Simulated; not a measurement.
# Which transitions make the dielectric constant of AgCl?

Chlorargyrite (AgCl), cubic, space group Fm3̄m (No. 225); a = 5.470 Å. The program computed the response with r²SCAN, for independent particles, on a mesh of 8 × 8 × 8 k-points, with Gaussian lines of 0.17 eV full width.

All transitions between bands add to the electrons' share of the dielectric constant, ε∞, each weighted by the inverse of its energy.

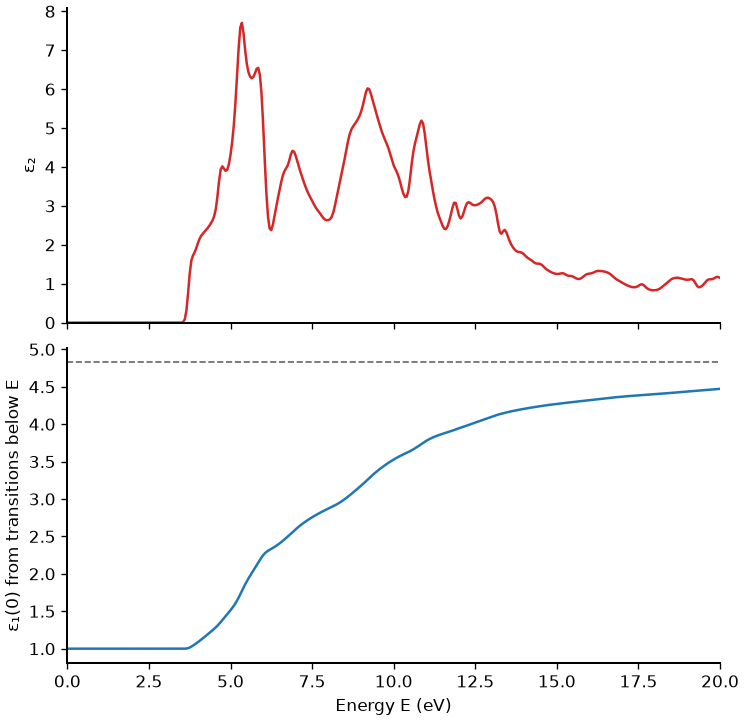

The lower curve adds up the transitions by ε₁(0) = 1 + (2/π) ∫ ε₂(E)/E dE, from zero to the energy on the axis. The dashed line marks where the run's own curve of ε₁ starts, 4.82. Half of what exceeds 1 is reached at 8.2 eV; transitions above 10 eV add 1.30. The integral ends at 4.47; the missing 0.35 belongs to transitions beyond the plot. Weighted with E instead of 1/E, the same integral counts electrons: up to 20 eV it comes to 8.4 electrons for each AgCl.

Without local fields ε∞ as a rule comes out larger than with them. The attraction between electron and hole is left out; it would move strength to lower energies. Since r²SCAN tends to underestimate gaps, a measured ε∞ is probably lower.

The run (SCF and optical response, r2SCAN, AgCl, 2 atoms, k-mesh 7×7×7, cutoff 500 eV, dense mesh 8×8×8) took 5.9 s on 4 threads of Intel Xeon Platinum 8488C (Sapphire Rapids), shared host.
